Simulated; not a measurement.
**Run report: ZnSe, geometry relaxation (part 1 of 2)**

System: ZnSe (4 atoms in the cell).
Method: DFT, PBEsol, plane waves, PAW, no spin polarisation.

The structure derives from a Materials Project entry.

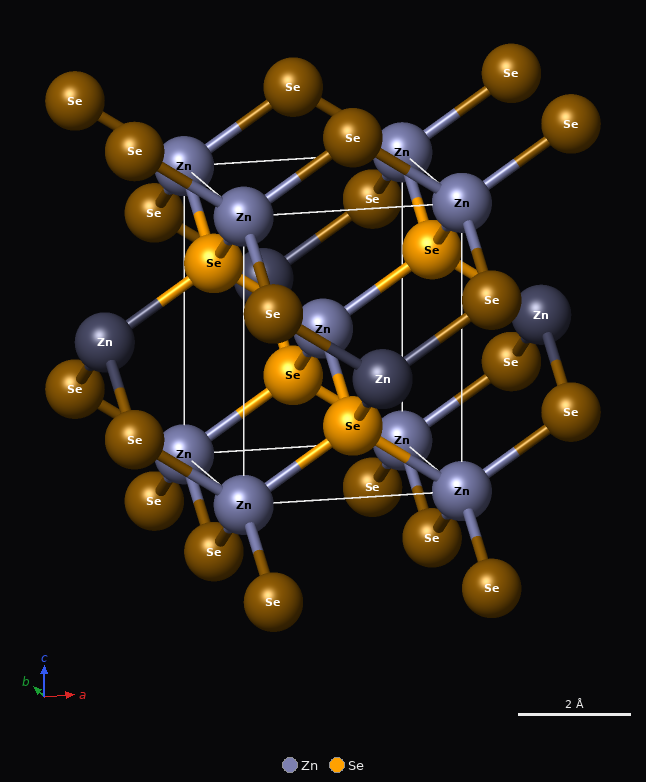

The structure as given in the input (ball-and-stick view of the cell of the calculation, seen slightly off an axis; neighbours outside the cell are drawn fainter).

**Input**
```yaml
crystal:
  lattice:
    - [2.8588730221, 2.8588730221, 0.0]
    - [-2.8588730221, 2.8588730221, 0.0]
    - [0.0, 0.0, 5.2952524942]
  atoms:
    - { symbol: Zn, position: [0.0, 0.0, 0.0] }
    - { symbol: Zn, position: [0.5, 0.5, 0.5] }
    - { symbol: Se, position: [0.5, 0.0, 0.25] }
    - { symbol: Se, position: [0.0, 0.5, 0.75] }
basis:
  ecutwfc: 420
kpoints:
  mp_grid: { grid: [8, 8, 6] }
hamiltonian:
  xc: pbesol
scf:
  occupations: { method: gaussian, width: 0.02 }
  convergence: { dr2_threshold: 1.0e-11 }
output:
  forces: true
  eigenvalues: true
  stress: true
relax:
  adjacent_minimum: "off"
  f_tol: 0.008
  max_steps: 40
  cell: { stress_tol: 0.015, fix: [c, angles] }
```

Command:
```bash
dft run input.yaml --threads 1 --pin off --max-ram 2560MiB --backend cpu --events-out ev --progress --plain --runs-dir out
```

**The program's output**
```
Engine: dft, x86_64-unknown-linux-gnu
Pseudopotentials: kind: paw
Pseudopotential: Zn, paw, valence charge 12, recommended cutoff 420 eV (normal), Zn.paw
Pseudopotential: Se, paw, valence charge 16, recommended cutoff 420 eV (normal), Se.paw
Functional definition: PBEsol
  exchange = pbesol_x
  correlation = pbesol_c
Crystal: 4 atoms, lattice volume = 86.558 Å³
Basis set: ecut = 420 eV, 1689 PW (Γ), exchange–correlation on 60×60×72 points (8 copies of the dense FFT grid, shifted against one another)
Bands: 34, of which v1, the nominal top of the filled ones, is band 28 counted from 1 (27 counted from 0)
Symmetry: 16 space group operations
Space group: I-4m2 (ITA 119), of the structure as read, at distance tolerance 4.4e-5 Å
k-points: 60 of 384 (time reversal used)
Non-local potential: Zn, projectors of the file, l = 0: 2, l = 1: 2, l = 2: 3, l = 3: 1
Non-local potential: Se, projectors of the file, l = 0: 2, l = 1: 2, l = 2: 3, l = 3: 1
PAW form: soft (Blöchl's): semilocal exchange-correlation on the pseudo side does not see the compensation charge
PAW frozen core: Zn, regenerated for the run's functional, and the local potential with it (the file was generated under x = pbe(κ = 0.804, μ = 0.2195149727645171), c = pbe(β = 0.06672455060314922))
PAW frozen core: Se, regenerated for the run's functional, and the local potential with it (the file was generated under x = pbe(κ = 0.804, μ = 0.2195149727645171), c = pbe(β = 0.06672455060314922))
PAW one-centre angular grid: Zn, 590 points (default); XC on 64 Gauss nodes
PAW one-centre angular grid: Se, 590 points (default); XC on 64 Gauss nodes
Initial density: superposition of atomic densities (neutral atoms: chi_scale 0, normalization atom), corrected by the library's trained network
Initial wavefunctions: pseudopotential atomic-orbital guess
Functional: x = pbesol(κ = 0.804, μ = 0.12345679012345678), c = pbesol(β = 0.046)
SCF iter   1: F=—  HF=-17412.862590 eV  |F-HF|=—  |Δ(HF+E_count)|=         —  Δρ=3.94e-3  dr2=1.24e-2  ethr=1.77e-3  ⟨swp⟩=6.1  Hψ=8873  notcnv=0
preconditioner: auto → Resta (q_TF=auto, 2.537 Å⁻¹)  ε∞=5.5  [insulator: Δε(μ)=1.155 eV  Ē_g=11.258 eV  σ=0.020 eV  W_gap=1.00  n_scr=28 (ndim 8)  ℏωp=23.9 eV  f_vac=0.103  D(μ)=0.00/eV (n_scr^D=0)  ε∞_Penn≈5.5]
SCF iter   2: F=—  HF=-17412.858541 eV  |F-HF|=—  |Δ(HF+E_count)|=   4.05e-3  Δρ=1.38e-3  dr2=2.99e-3  ethr=2.22e-5  ⟨swp⟩=2.0  Hψ=3725  notcnv=0  defer=115
SCF iter   3: F=—  HF=-17412.857963 eV  |F-HF|=—  |Δ(HF+E_count)|=   5.78e-4  Δρ=1.12e-3  dr2=9.80e-4  ethr=5.34e-6  ⟨swp⟩=2.0  Hψ=3175  notcnv=0  defer=115
SCF iter   4: F=—  HF=-17412.857768 eV  |F-HF|=—  |Δ(HF+E_count)|=   1.95e-4  Δρ=3.22e-4  dr2=1.05e-4  ethr=1.75e-6  ⟨swp⟩=2.0  Hψ=2866  notcnv=0  defer=115
SCF iter   5: F=—  HF=-17412.857812 eV  |F-HF|=—  |Δ(HF+E_count)|=   4.40e-5  Δρ=1.31e-4  dr2=1.66e-5  ethr=1.87e-7  ⟨swp⟩=2.0  Hψ=2998  notcnv=0  defer=115
SCF iter   6: F=—  HF=-17412.857830 eV  |F-HF|=—  |Δ(HF+E_count)|=   1.83e-5  Δρ=2.61e-5  dr2=4.82e-7  ethr=2.96e-8  ⟨swp⟩=2.0  Hψ=3005  notcnv=0  defer=115
SCF iter   7: F=—  HF=-17412.857831 eV  |F-HF|=—  |Δ(HF+E_count)|=   9.82e-7  Δρ=8.87e-6  dr2=5.11e-8  ethr=8.61e-10  ⟨swp⟩=2.0  Hψ=3609  notcnv=0  defer=115
SCF iter   8: F=—  HF=-17412.857831 eV  |F-HF|=—  |Δ(HF+E_count)|=   4.26e-9  Δρ=2.02e-6  dr2=4.75e-9  ethr=9.12e-11  ⟨swp⟩=2.0  Hψ=3605  notcnv=0  defer=115
SCF iter   9: F=—  HF=-17412.857831 eV  |F-HF|=—  |Δ(HF+E_count)|=   2.38e-9  Δρ=5.96e-7  dr2=3.28e-10  ethr=8.48e-12  ⟨swp⟩=2.0  Hψ=3605  notcnv=0  defer=115
SCF iter  10: F=—  HF=-17412.857831 eV  |F-HF|=—  |Δ(HF+E_count)|=  3.89e-10  Δρ=1.55e-7  dr2=3.50e-11  ethr=1.00e-12  ⟨swp⟩=2.9  Hψ=3788  notcnv=0  defer=115
SCF iter  11: F=-17412.857831 eV  HF=-17412.857831 eV  |F-HF|=1.09e-11  |Δ(HF+E_count)|=  4.00e-11  Δρ=4.98e-8  dr2=2.17e-12  ethr=1.00e-12  ⟨swp⟩=9.6  Hψ=10858  notcnv=0
SCF 1 converged in 11 iterations: F = -17412.857831 eV  dr2 = 2.17e-12
  greatest PAW one-centre occupation: 1.000 electrons in one spin orbital (limit 2), on the Se atom at site 3 (counted from 0), in its partial waves of l = 2
relax step   1: F+E_penalty+E_count = -17412.85783125 eV  Δ(F+E_penalty+E_count) = +0.000e0 eV  max|allowed force component| = 8.674e-18 eV/Å  Δτ_max = 0.0000 Å  P = +2.109 GPa  Ω = 86.558 Å³  fix = [c, alpha, beta, gamma]  reactions: c +3.613 GPa  (11 SCF iters, accepted)
Crystal: 4 atoms, lattice volume = 87.611 Å³
Initial density: handed on by an earlier stage of this run
Initial wavefunctions: those handed on with the density
iter 1 solved again at ethr=5.27e-7 eV; its pass at ethr=3.10e-3 eV (dr2=2.95e-4 eV) is discarded
SCF iter   1: F=—  HF=-17412.863195 eV  |F-HF|=—  |Δ(HF+E_count)|=         —  Δρ=5.05e-4  dr2=1.97e-4  ethr=5.27e-7  ⟨swp⟩=3.2  Hψ=10974  notcnv=0
preconditioner: auto → Resta (q_TF=auto, 2.532 Å⁻¹)  ε∞=5.5  [insulator: Δε(μ)=1.126 eV  Ē_g=11.227 eV  σ=0.020 eV  W_gap=1.00  n_scr=28 (ndim 8)  ℏωp=23.8 eV  f_vac=0.100  D(μ)=0.00/eV (n_scr^D=0)  ε∞_Penn≈5.5]
SCF iter   2: F=—  HF=-17412.863174 eV  |F-HF|=—  |Δ(HF+E_count)|=   2.12e-5  Δρ=3.16e-4  dr2=8.40e-5  ethr=3.52e-7  ⟨swp⟩=1.0  Hψ=2040  notcnv=0
SCF iter   3: F=—  HF=-17412.863167 eV  |F-HF|=—  |Δ(HF+E_count)|=   6.32e-6  Δρ=5.45e-5  dr2=3.15e-6  ethr=1.50e-7  ⟨swp⟩=2.8  Hψ=3123  notcnv=0
SCF iter   4: F=—  HF=-17412.863170 eV  |F-HF|=—  |Δ(HF+E_count)|=   2.81e-6  Δρ=5.12e-5  dr2=1.31e-6  ethr=5.62e-9  ⟨swp⟩=2.0  Hψ=3150  notcnv=0
SCF iter   5: F=—  HF=-17412.863170 eV  |F-HF|=—  |Δ(HF+E_count)|=   3.65e-7  Δρ=1.43e-5  dr2=1.53e-7  ethr=2.34e-9  ⟨swp⟩=2.0  Hψ=3006  notcnv=0
SCF iter   6: F=—  HF=-17412.863170 eV  |F-HF|=—  |Δ(HF+E_count)|=   1.00e-7  Δρ=3.36e-6  dr2=9.58e-9  ethr=2.72e-10  ⟨swp⟩=2.0  Hψ=3053  notcnv=0
SCF iter   7: F=—  HF=-17412.863170 eV  |F-HF|=—  |Δ(HF+E_count)|=   1.85e-8  Δρ=1.28e-6  dr2=9.97e-10  ethr=1.71e-11  ⟨swp⟩=2.0  Hψ=3720  notcnv=0
SCF iter   8: F=—  HF=-17412.863170 eV  |F-HF|=—  |Δ(HF+E_count)|=   2.04e-9  Δρ=3.77e-7  dr2=1.08e-10  ethr=1.78e-12  ⟨swp⟩=2.0  Hψ=3105  notcnv=0
SCF iter   9: F=-17412.863170 eV  HF=-17412.863170 eV  |F-HF|=3.64e-12  |Δ(HF+E_count)|=  1.09e-10  Δρ=7.59e-8  dr2=3.54e-12  ethr=1.00e-12  ⟨swp⟩=4.9  Hψ=10410  notcnv=0
SCF 2 converged in 9 iterations: F = -17412.863170 eV  dr2 = 3.54e-12
relax step   2: F+E_penalty+E_count = -17412.86317004 eV  Δ(F+E_penalty+E_count) = -5.339e-3 eV  max|allowed force component| = 2.602e-18 eV/Å  Δτ_max = 0.0000 Å  P = +1.206 GPa  Ω = 87.611 Å³  energy of the carried Pulay correction = -3.674e-4 eV  fix = [c, alpha, beta, gamma]  reactions: c +2.839 GPa  (9 SCF iters, accepted)
Crystal: 4 atoms, lattice volume = 88.041 Å³
Basis set: ecut = 420 eV, 1729 PW (Γ), exchange–correlation on 60×60×72 points (8 copies of the dense FFT grid, shifted against one another)
iter 1 solved again at ethr=8.42e-8 eV; its pass at ethr=3.10e-3 eV (dr2=4.72e-5 eV) is discarded
SCF iter   1: F=—  HF=-17412.863564 eV  |F-HF|=—  |Δ(HF+E_count)|=         —  Δρ=2.02e-4  dr2=3.22e-5  ethr=8.42e-8  ⟨swp⟩=3.1  Hψ=10850  notcnv=0
preconditioner: auto → Resta (q_TF=auto, 2.530 Å⁻¹)  ε∞=5.5  [insulator: Δε(μ)=1.100 eV  Ē_g=11.204 eV  σ=0.020 eV  W_gap=1.00  n_scr=28 (ndim 8)  ℏωp=23.7 eV  f_vac=0.100  D(μ)=0.00/eV (n_scr^D=0)  ε∞_Penn≈5.5]
SCF iter   2: F=—  HF=-17412.863560 eV  |F-HF|=—  |Δ(HF+E_count)|=   3.77e-6  Δρ=1.28e-4  dr2=1.37e-5  ethr=5.75e-8  ⟨swp⟩=1.0  Hψ=2040  notcnv=0
SCF iter   3: F=—  HF=-17412.863557 eV  |F-HF|=—  |Δ(HF+E_count)|=   2.77e-6  Δρ=2.80e-5  dr2=6.68e-7  ethr=2.45e-8  ⟨swp⟩=2.8  Hψ=3145  notcnv=0
SCF iter   4: F=—  HF=-17412.863558 eV  |F-HF|=—  |Δ(HF+E_count)|=   5.86e-7  Δρ=1.91e-5  dr2=2.40e-7  ethr=1.19e-9  ⟨swp⟩=2.0  Hψ=3000  notcnv=0
SCF iter   5: F=—  HF=-17412.863558 eV  |F-HF|=—  |Δ(HF+E_count)|=   2.95e-8  Δρ=5.41e-6  dr2=3.10e-8  ethr=4.28e-10  ⟨swp⟩=2.0  Hψ=3000  notcnv=0
SCF iter   6: F=—  HF=-17412.863558 eV  |F-HF|=—  |Δ(HF+E_count)|=   3.11e-8  Δρ=1.89e-6  dr2=4.12e-9  ethr=5.54e-11  ⟨swp⟩=2.0  Hψ=3720  notcnv=0
SCF iter   7: F=—  HF=-17412.863558 eV  |F-HF|=—  |Δ(HF+E_count)|=   5.32e-9  Δρ=5.29e-7  dr2=1.90e-10  ethr=7.36e-12  ⟨swp⟩=2.0  Hψ=3120  notcnv=0
SCF iter   8: F=-17412.863558 eV  HF=-17412.863558 eV  |F-HF|=3.64e-12  |Δ(HF+E_count)|=  4.58e-10  Δρ=1.01e-7  dr2=8.45e-12  ethr=1.00e-12  ⟨swp⟩=4.6  Hψ=10611  notcnv=0
SCF 3 converged in 8 iterations: F = -17412.863558 eV  dr2 = 8.45e-12
relax step   3: F+E_penalty+E_count = -17412.86355812 eV  Δ(F+E_penalty+E_count) = -3.881e-4 eV  max|allowed force component| = 1.908e-17 eV/Å  Δτ_max = 0.0000 Å  P = +0.854 GPa  Ω = 88.041 Å³  energy of the carried Pulay correction = -5.161e-4 eV  fix = [c, alpha, beta, gamma]  reactions: c +2.539 GPa  (8 SCF iters, accepted)
Initial wavefunctions: pseudopotential atomic-orbital guess (no wavefunctions were taken with the density)
iter 1 solved again at ethr=9.88e-8 eV; its pass at ethr=3.10e-3 eV (dr2=5.53e-5 eV) is discarded
SCF iter   1: F=—  HF=-17412.861424 eV  |F-HF|=—  |Δ(HF+E_count)|=         —  Δρ=5.65e-4  dr2=6.71e-6  ethr=9.88e-8  ⟨swp⟩=3.0  Hψ=13911  notcnv=0
preconditioner: auto → Resta (q_TF=auto, 2.530 Å⁻¹)  ε∞=5.5  [insulator: Δε(μ)=1.100 eV  Ē_g=11.207 eV  σ=0.020 eV  W_gap=1.00  n_scr=28 (ndim 8)  ℏωp=23.7 eV  f_vac=0.099  D(μ)=0.00/eV (n_scr^D=0)  ε∞_Penn≈5.5]
SCF iter   2: F=—  HF=-17412.863437 eV  |F-HF|=—  |Δ(HF+E_count)|=   2.01e-3  Δρ=2.87e-4  dr2=1.83e-6  ethr=1.20e-8  ⟨swp⟩=2.0  Hψ=3101  notcnv=0
SCF iter   3: F=—  HF=-17412.864071 eV  |F-HF|=—  |Δ(HF+E_count)|=   6.33e-4  Δρ=3.75e-5  dr2=1.93e-7  ethr=3.27e-9  ⟨swp⟩=2.0  Hψ=3096  notcnv=0
SCF iter   4: F=—  HF=-17412.864078 eV  |F-HF|=—  |Δ(HF+E_count)|=   7.66e-6  Δρ=9.54e-6  dr2=1.87e-8  ethr=3.45e-10  ⟨swp⟩=2.6  Hψ=3588  notcnv=0
SCF iter   5: F=—  HF=-17412.864079 eV  |F-HF|=—  |Δ(HF+E_count)|=   4.53e-7  Δρ=2.43e-6  dr2=3.93e-9  ethr=3.34e-11  ⟨swp⟩=2.7  Hψ=4025  notcnv=0
SCF iter   6: F=—  HF=-17412.864079 eV  |F-HF|=—  |Δ(HF+E_count)|=   2.58e-8  Δρ=1.19e-6  dr2=1.53e-9  ethr=7.01e-12  ⟨swp⟩=2.8  Hψ=3317  notcnv=0
SCF iter   7: F=—  HF=-17412.864079 eV  |F-HF|=—  |Δ(HF+E_count)|=   4.73e-9  Δρ=2.60e-7  dr2=6.60e-11  ethr=2.74e-12  ⟨swp⟩=2.0  Hψ=3008  notcnv=0
SCF iter   8: F=—  HF=-17412.864079 eV  |F-HF|=—  |Δ(HF+E_count)|=  1.75e-10  Δρ=1.45e-7  dr2=2.23e-11  ethr=1.00e-12  ⟨swp⟩=5.9  Hψ=9510  notcnv=0
SCF iter   9: F=-17412.864079 eV  HF=-17412.864079 eV  |F-HF|=7.28e-12  |Δ(HF+E_count)|=  3.27e-11  Δρ=2.79e-8  dr2=1.35e-12  ethr=1.00e-12  ⟨swp⟩=5.1  Hψ=8931  notcnv=0
SCF 4 converged in 9 iterations: F = -17412.864079 eV  dr2 = 1.35e-12
relax step   4: F+E_penalty+E_count = -17412.86407891 eV  Δ(F+E_penalty+E_count) = -5.208e-4 eV  max|allowed force component| = 1.561e-17 eV/Å  Δτ_max = 0.0000 Å  P = +0.854 GPa  Ω = 88.041 Å³  fix = [c, alpha, beta, gamma]  reactions: c +2.538 GPa  stress off target by 1.20e-2 GPa on what of the cell is left free  SCF on the basis re-selected at this cell (its energy is not comparable with the rows above)  (9 SCF iters)
```

Run time: the run behind this (4 atoms in its input) took 42 s of wall time on one thread of AMD EPYC 9R14 (Zen 4), with a peak memory of 0.49 GiB. The host was shared with other jobs. The program was a development build.
